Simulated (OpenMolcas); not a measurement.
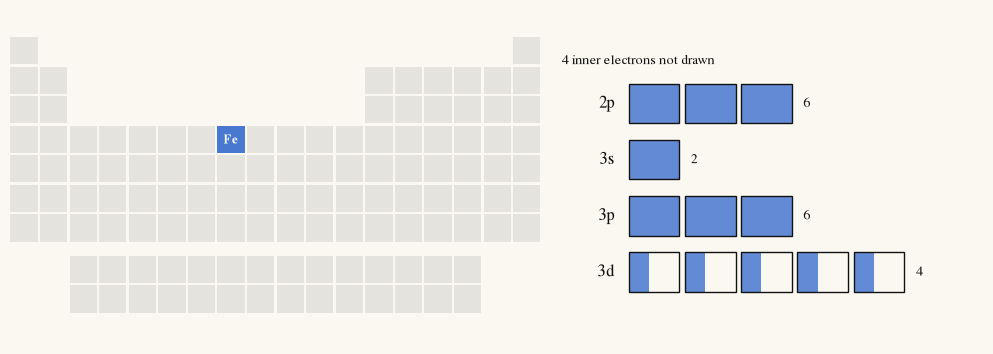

Left, the place of iron in the periodic table; right, the outer shells of the leading configuration of the lowest level: a box for each of the 2l + 1 orbitals, shaded by the share of the shell that is filled, with the electron count at the right.

**Multiconfigurational calculation for Fe⁴⁺ (part 1 of 2)**

Fe⁴⁺, among 5 point charges of −2 e at 1.66 Å, trigonal bipyramid (D3h), axial distortion 1.02, whose field is part of the energies. Computed at this level: state-averaged CASSCF, active space 4 electrons in the shell 3d, basis ANO-RCC-VDZP, DKH2 scalar Hamiltonian, spin-orbit coupling by RASSI with atomic mean-field integrals (OpenMolcas).

### Input
```
&GATEWAY
Coord
1

Fe 0.0 0.0 0.0
Basis=ANO-RCC-VDZP
Group=NoSym
NoMove
AngMom=0.0 0.0 0.0
AMFI
XField
5 Angstrom 0
1.660000 0.000000 0.000000 -2.000000
-0.830000 1.437602 0.000000 -2.000000
-0.830000 -1.437602 0.000000 -2.000000
0.000000 0.000000 1.693200 -2.000000
0.000000 0.000000 -1.693200 -2.000000
&SEWARD
&RASSCF
FileOrb=start.orb
Symmetry=1
Spin=5
nActEl=4 0 0
Inactive=9
Ras2=5
CIRoot=5 5 1
SDav=5
CIMx=300
Iter=120 100
PrWF=0.3
OrbListing=Nothing
MaxOrb=0
>>> COPY $Project.JobIph JOB001
&RASSCF
FileOrb=start.orb
Symmetry=1
Spin=3
nActEl=4 0 0
Inactive=9
Ras2=5
CIRoot=45 45 1
SDav=45
CIMx=300
Iter=120 100
PrWF=0.3
OrbListing=Nothing
MaxOrb=0
>>> COPY $Project.JobIph JOB002
&RASSCF
FileOrb=start.orb
Symmetry=1
Spin=1
nActEl=4 0 0
Inactive=9
Ras2=5
CIRoot=50 50 1
SDav=50
CIMx=300
Iter=120 100
PrWF=0.3
OrbListing=Nothing
MaxOrb=0
>>> COPY $Project.JobIph JOB003
&RASSI
NrOfJobIphs=3 5 45 50
1 2 3 4 5
1 2 3 4 5 6 7 8 9 10 11 12 13 14 15 16 17 18 19 20 21 22 23 24 25 26 27
28 29 30 31 32 33 34 35 36 37 38 39 40 41 42 43 44 45
1 2 3 4 5 6 7 8 9 10 11 12 13 14 15 16 17 18 19 20 21 22 23 24 25 26 27
28 29 30 31 32 33 34 35 36 37 38 39 40 41 42 43 44 45 46 47 48 49 50
IphNames
JOB001
JOB002
JOB003
EJob
SpinOrbit
DIPRint=1.0
SOCoupling=1000.0
Subsets=2
Property=9
'ANGMOM' 1 'ANGMOM' 2 'ANGMOM' 3 'MLTPL  1' 1 'MLTPL  1' 2 'MLTPL  1' 3
'AMFI' 1 'AMFI' 2 'AMFI' 3
SOProperty=3
'ANGMOM' 1 'ANGMOM' 2 'ANGMOM' 3
```

The file start.orb holds starting orbitals from an earlier step. A driver script formed the levels outside the program, from RASSI's spin-orbit matrix and the active-space energies, averaged over the components of each term or state.

Hardware: 1 thread of Arm Neoverse V1, 24 GiB of memory available, shared host.

Run as:
```bash
OMP_NUM_THREADS=1 MOLCAS_MEM=1689 MOLCAS_PROJECT=a pymolcas a.inp > a.log  # once for each step of the input, in one work folder
```

### Output (extracts)
```
--- SEWARD ---
Basis set label: FE.ANO-RCC...5S4P2D1F.

      Electronic valence basis set:
      ------------------
      Associated Effective Charge  26.000000 au
      Associated Actual Charge     26.000000 au
      Nuclear Model: Point charge

      Shell  nPrim  nBasis  Cartesian Spherical Contaminant
         s      21       5        X
         p      15       4        X
         d      10       2                 X
         f       6       1                 X
                  Relativistic Douglas-Kroll-Hess integrals:
                    - DKH order of Hamiltonian: 2
                    - DKH order of Properties : 0
                  Atomic mean-field integrals
--- RASSCF ---
Wave function specifications:
      -----------------------------

      Number of closed shell electrons          18
      Number of electrons in active shells       4
      Max number of holes in RAS1 space          0
      Max nr of electrons in RAS3 space          0
      Number of inactive orbitals                9
      Number of active orbitals                  5
      Number of secondary orbitals              20
      Spin quantum number                      2.0
      State symmetry                             1
Orbital specifications:
      -----------------------

      Symmetry species                           1
                                                 a
      Frozen orbitals                            0
      Inactive orbitals                          9
      Active orbitals                            5
      RAS1 orbitals                              0
      RAS2 orbitals                              5
      RAS3 orbitals                              0
      Secondary orbitals                        20
      Deleted orbitals                           0
      Number of basis functions                 34
      Number of CSFs                             5
      Number of root(s) required                 5
      Iter CI   SX   CI       RASSCF       Energy    max ROT     max BLB   max BLB  Level Ln srch  Step   QN
          iter iter root      energy       change     param      element    value   shift minimum  type update
 Nr of preliminary CI iterations:   1
      Total energies have been shifted. Add                -1000.00 au
        1   1    8    0  -279.58331236    0.00E+00  -2.47E-01*   9  22 1 -6.62E-01*  0.00   0.00    SX    NO
        2   1    9    0  -280.13664612   -5.53E-01* -2.46E-02    7  20 1  2.41E-01*  0.28   0.00    SX    NO
        3   1    8    0  -280.15457869   -1.79E-02* -1.60E-02    9  22 1 -2.41E-02*  0.20   0.00    SX    NO
        4   1    8    0  -280.15578668   -1.21E-03* -4.37E-03    7  20 1  1.64E-02*  0.23   0.00    SX    NO
        5   1    7    0  -280.15592679   -1.40E-04* -1.25E-03    9  22 1 -4.63E-03*  0.22   0.75    QN   YES
        6   1    6    0  -280.15594551   -1.87E-05* -9.16E-05    8  10 1 -1.82E-04*  0.22   1.01    QN   YES
        7   1    5    0  -280.15594555   -3.59E-08* -6.87E-05    8  10 1 -6.19E-05   0.22   1.18    QN   YES
        8   1    5    0  -280.15594555   -3.93E-09  -2.91E-05   12  16 1 -1.39E-05   0.22   0.74    QN   YES
      Convergence after  8 iterations
        9   1    5    0  -280.15594555   -8.11E-10  -2.91E-05    7  20 1 -2.61E-06   0.22   0.74    QN   YES
      Natural orbitals and occupation numbers for root  1
      sym 1:   1.000000   0.000000   1.000000   1.000000   1.000000
      Natural orbitals and occupation numbers for root  2
      sym 1:   1.000000   0.000000   1.000000   1.000000   1.000000
      Natural orbitals and occupation numbers for root  3
      sym 1:   1.000000   1.000000   1.000000  -0.000000   1.000000
::    RASSCF root number  1 Total energy:  -1280.17460756
::    RASSCF root number  2 Total energy:  -1280.15178730
::    RASSCF root number  3 Total energy:  -1280.15178730
::    RASSCF root number  4 Total energy:  -1280.15077281
::    RASSCF root number  5 Total energy:  -1280.15077281
--- RASSCF ---
Wave function specifications:
      -----------------------------

      Number of closed shell electrons          18
      Number of electrons in active shells       4
      Max number of holes in RAS1 space          0
      Max nr of electrons in RAS3 space          0
      Number of inactive orbitals                9
      Number of active orbitals                  5
      Number of secondary orbitals              20
      Spin quantum number                      1.0
      State symmetry                             1
Orbital specifications:
      -----------------------

      Symmetry species                           1
                                                 a
      Frozen orbitals                            0
      Inactive orbitals                          9
      Active orbitals                            5
      RAS1 orbitals                              0
      RAS2 orbitals                              5
      RAS3 orbitals                              0
      Secondary orbitals                        20
      Deleted orbitals                           0
      Number of basis functions                 34
      Number of CSFs                            45
      Number of root(s) required                45
      Iter CI   SX   CI       RASSCF       Energy    max ROT     max BLB   max BLB  Level Ln srch  Step   QN
          iter iter root      energy       change     param      element    value   shift minimum  type update
 Nr of preliminary CI iterations:   1
      Total energies have been shifted. Add                -1000.00 au
        1   1    8    0  -279.96917706    0.00E+00   1.39E-02   13  26 1 -1.72E-02*  0.21   0.00    SX    NO
        2   1    8    0  -279.97013847   -9.61E-04* -2.52E-03    9  22 1 -1.36E-02*  0.19   0.00    SX    NO
        3   1    7    0  -279.97020942   -7.10E-05*  1.26E-03    9  22 1  2.88E-03*  0.19   0.00    SX    NO
        4   1    7    0  -279.97021757   -8.15E-06* -3.97E-04    9  22 1 -1.33E-03*  0.19   0.00    SX    NO
        5   1    6    0  -279.97021859   -1.02E-06* -1.11E-04    7  20 1  4.33E-04*  0.19   0.74    QN   YES
        6   1    4    0  -279.97021874   -1.50E-07* -1.69E-06    7  14 1 -5.92E-06   0.19   1.00    QN   YES
        7   1    3    0  -279.97021874   -4.37E-11   7.17E-07    7  14 1 -1.66E-06   0.19   1.43    QN   YES
      Convergence after  7 iterations
        8   1    3    0  -279.97021874   -3.18E-12   7.17E-07    9  22 1  1.73E-07   0.19   1.43    QN   YES
      Natural orbitals and occupation numbers for root  1
      sym 1:   0.056568   0.718696   0.718696   1.253020   1.253020
      Natural orbitals and occupation numbers for root  2
      sym 1:   0.056889   0.718884   0.718884   1.252671   1.252671
      Natural orbitals and occupation numbers for root  3
      sym 1:   0.154100   0.922950   0.922950   1.000025   0.999975
::    RASSCF root number  1 Total energy:  -1280.04947697
::    RASSCF root number  2 Total energy:  -1280.04941875
::    RASSCF root number  3 Total energy:  -1280.04761568
::    RASSCF root number  4 Total energy:  -1280.04761568
::    RASSCF root number  5 Total energy:  -1280.03861938
::    RASSCF root number  6 Total energy:  -1280.03861938
::    RASSCF root number  7 Total energy:  -1280.03668972
::    RASSCF root number  8 Total energy:  -1280.03668972
::    RASSCF root number  9 Total energy:  -1280.03316285
::    RASSCF root number 10 Total energy:  -1280.03067132
::    RASSCF root number 11 Total energy:  -1280.03067132
::    RASSCF root number 12 Total energy:  -1280.02973090
::    RASSCF root number 13 Total energy:  -1280.02135644
::    RASSCF root number 14 Total energy:  -1280.02135644
::    RASSCF root number 15 Total energy:  -1280.01902654
::    RASSCF root number 16 Total energy:  -1280.01902654
::    RASSCF root number 17 Total energy:  -1280.01511120
::    RASSCF root number 18 Total energy:  -1280.01481883
::    RASSCF root number 19 Total energy:  -1280.01481883
::    RASSCF root number 20 Total energy:  -1280.01276218
::    RASSCF root number 21 Total energy:  -1280.01276089
::    RASSCF root number 22 Total energy:  -1280.00409837
::    RASSCF root number 23 Total energy:  -1280.00409837
::    RASSCF root number 24 Total energy:  -1280.00281058
::    RASSCF root number 25 Total energy:  -1280.00281058
::    RASSCF root number 26 Total energy:  -1279.99834828
::    RASSCF root number 27 Total energy:  -1279.99834827
::    RASSCF root number 28 Total energy:  -1279.99579125
::    RASSCF root number 29 Total energy:  -1279.98797779
::    RASSCF root number 30 Total energy:  -1279.98796806
--- RASSCF ---
Wave function specifications:
      -----------------------------

      Number of closed shell electrons          18
      Number of electrons in active shells       4
      Max number of holes in RAS1 space          0
      Max nr of electrons in RAS3 space          0
      Number of inactive orbitals                9
      Number of active orbitals                  5
      Number of secondary orbitals              20
      Spin quantum number                      0.0
      State symmetry                             1
Orbital specifications:
      -----------------------

      Symmetry species                           1
                                                 a
      Frozen orbitals                            0
      Inactive orbitals                          9
      Active orbitals                            5
      RAS1 orbitals                              0
      RAS2 orbitals                              5
      RAS3 orbitals                              0
      Secondary orbitals                        20
      Deleted orbitals                           0
      Number of basis functions                 34
      Number of CSFs                            50
      Number of root(s) required                50
      Iter CI   SX   CI       RASSCF       Energy    max ROT     max BLB   max BLB  Level Ln srch  Step   QN
          iter iter root      energy       change     param      element    value   shift minimum  type update
 Nr of preliminary CI iterations:   1
      Total energies have been shifted. Add                -1000.00 au
        1   1    7    0  -279.87788496    0.00E+00  -5.26E-03   10  25 1  7.38E-03*  0.19   0.00    SX    NO
        2   1    7    0  -279.87813480   -2.50E-04* -9.80E-04    9  22 1 -7.08E-03*  0.18   0.00    SX    NO
        3   1    7    0  -279.87815377   -1.90E-05*  4.89E-04    8  21 1  1.50E-03*  0.18   0.00    SX    NO
        4   1    7    0  -279.87815596   -2.19E-06* -1.55E-04    9  22 1 -6.98E-04*  0.18   0.00    SX    NO
        5   1    6    0  -279.87815623   -2.76E-07*  4.36E-05    7  20 1  2.28E-04*  0.18   0.74    QN   YES
        6   1    3    0  -279.87815627   -4.11E-08*  4.15E-07    9  22 1 -2.39E-06   0.18   1.00    QN   YES
        7   1    2    0  -279.87815627   -5.68E-12   1.07E-07    9  22 1 -4.17E-07   0.18   2.50    QN   YES
      Convergence after  7 iterations
        8   1    2    0  -279.87815627   -2.05E-12   1.07E-07    7  20 1  3.54E-08   0.18   2.50    QN   YES
      Natural orbitals and occupation numbers for root  1
      sym 1:   0.000005   1.000037   0.999960   1.000037   0.999960
      Natural orbitals and occupation numbers for root  2
      sym 1:   0.000000   1.000000   1.000000   1.000000   1.000000
      Natural orbitals and occupation numbers for root  3
      sym 1:   0.102726   1.322597   0.626040   1.322597   0.626040
::    RASSCF root number  1 Total energy:  -1279.99344338
::    RASSCF root number  2 Total energy:  -1279.99344269
::    RASSCF root number  3 Total energy:  -1279.98809397
::    RASSCF root number  4 Total energy:  -1279.98462638
::    RASSCF root number  5 Total energy:  -1279.98462638
::    RASSCF root number  6 Total energy:  -1279.98242235
::    RASSCF root number  7 Total energy:  -1279.98232750
::    RASSCF root number  8 Total energy:  -1279.97636541
::    RASSCF root number  9 Total energy:  -1279.97636541
::    RASSCF root number 10 Total energy:  -1279.97392063
::    RASSCF root number 11 Total energy:  -1279.97392063
::    RASSCF root number 12 Total energy:  -1279.97106975
::    RASSCF root number 13 Total energy:  -1279.97106975
::    RASSCF root number 14 Total energy:  -1279.96954560
::    RASSCF root number 15 Total energy:  -1279.96954560
::    RASSCF root number 16 Total energy:  -1279.96219774
::    RASSCF root number 17 Total energy:  -1279.96213559
::    RASSCF root number 18 Total energy:  -1279.95963905
::    RASSCF root number 19 Total energy:  -1279.95639409
::    RASSCF root number 20 Total energy:  -1279.95639409
::    RASSCF root number 21 Total energy:  -1279.94206240
::    RASSCF root number 22 Total energy:  -1279.94206240
::    RASSCF root number 23 Total energy:  -1279.92496125
::    RASSCF root number 24 Total energy:  -1279.92471424
::    RASSCF root number 25 Total energy:  -1279.92471423
::    RASSCF root number 26 Total energy:  -1279.92279712
::    RASSCF root number 27 Total energy:  -1279.90768228
::    RASSCF root number 28 Total energy:  -1279.90768228
::    RASSCF root number 29 Total energy:  -1279.89179340
::    RASSCF root number 30 Total energy:  -1279.89170976
```

(Continued in part 2.) Outcome of the run: converged.

Timing: the OpenMolcas run behind this needed 24 s of wall time on one thread of Arm Neoverse V1. The machine was shared, so the time is rough.
